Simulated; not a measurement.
# Lattice vibrations of CaSi₂ along high-symmetry lines

CaSi₂ in the trigonal space group P3̄m1; a = 3.876 Å and c = 4.793 Å. Frequencies computed with PBEsol by density-functional perturbation theory on 3 × 3 × 2 wavevectors (a plane-wave cutoff of 420 eV and 9 × 9 × 6 k-points), at the computed lattice constants. The density of states beside it is slightly smoothed.

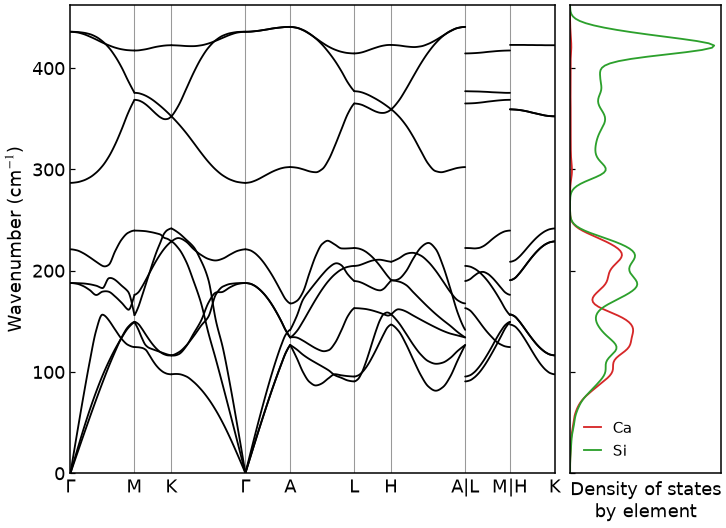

## Questions

1. What do the slopes of the acoustic branches at Γ tell?
2. How many atoms does the primitive cell hold, judging by the number of branches?
3. Which of the acoustic branches coincide along a line from Γ?
4. What is the highest frequency on the path, in cm⁻¹ and in meV?

## Answers

1. Next to Γ, towards M, the slopes of the three acoustic branches are 3.7, 4.3 and 7.6 km/s; these are the speeds of sound in that direction.
2. Three: there are 9 branches, three for each atom.
3. Along Γ–A, for example, the two lowest branches coincide: they are the transverse acoustic pair, which reaches 126 cm⁻¹ at A.
4. 441 cm⁻¹, which is 54.6 meV.

Si takes the larger part on both sides of the gap: about 50 % under it and nearly 100 % over it.

Measured cost: 8.1 min on 4 threads of Arm Neoverse V1, shared host (DFPT phonons and electron-phonon coupling, PBEsol, CaSi2, 3 atoms, k-mesh 9×9×6, cutoff 420 eV, q-mesh 3×3×2, dense mesh 12×12×8).
